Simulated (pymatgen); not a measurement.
# X-ray and neutron powder patterns of MnO₂

MnO₂, orthorhombic, space group Pmmn (No. 59), a = 2.904 Å, b = 3.845 Å and c = 6.164 Å (computed by DFT). The two patterns below are simulations from the same structure, for Mo Kα₁ radiation (0.7093 Å) and neutrons of 1.225 Å (without magnetic scattering). The axis d doesn’t depend on the wavelength, so lines of the same planes stand at the same place.

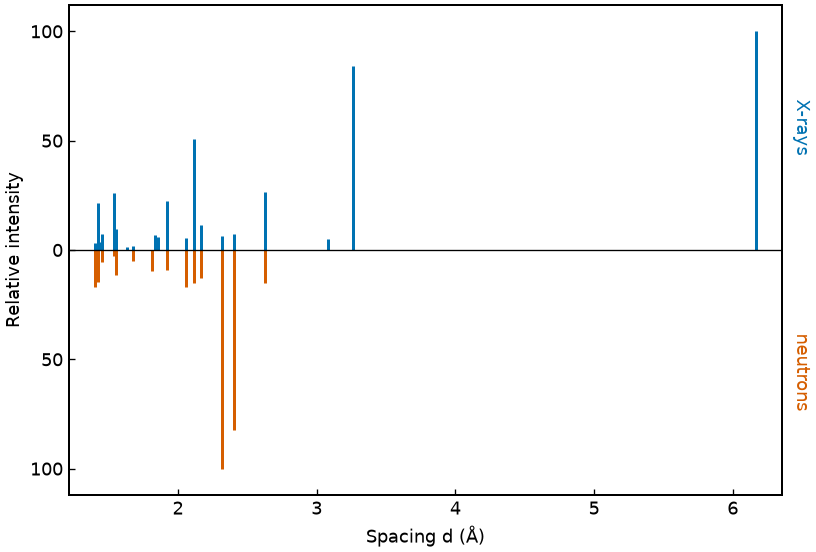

In the range that both cover, (001) (d = 6.164 Å) is the strongest line with X-rays and (110) (d = 2.317 Å) with neutrons. (110) goes from 6 % with X-rays to 100 % with neutrons. (102) goes from 51 % with X-rays to 15 % with neutrons. X-rays scatter from electrons, so Mn with 25 of them outweighs O with 8, and the atoms' scattering falls off towards small d. Neutrons scatter from nuclei, without such a fall-off, and with scattering lengths that have nothing to do with the number of electrons: −3.7 fm for Mn and 5.8 fm for O. The negative sign of Mn means a phase opposite to that of the other nuclei. The X-ray pattern was computed with B factors of 1.3 to 1.7 Å², the neutron pattern with the atoms at rest. Both patterns are scaled to their strongest line in the range shown; lines under about 2 % are missing. The run says nothing on whether this crystal structure is the stable one.

Wall times of the underlying runs (pymatgen, MnO2), all on 1 thread of Arm Neoverse V1, shared host:

| run | wall time |
| --- | --- |
| X-ray powder pattern | 1.5 s |
| neutron powder pattern | 1.5 s |
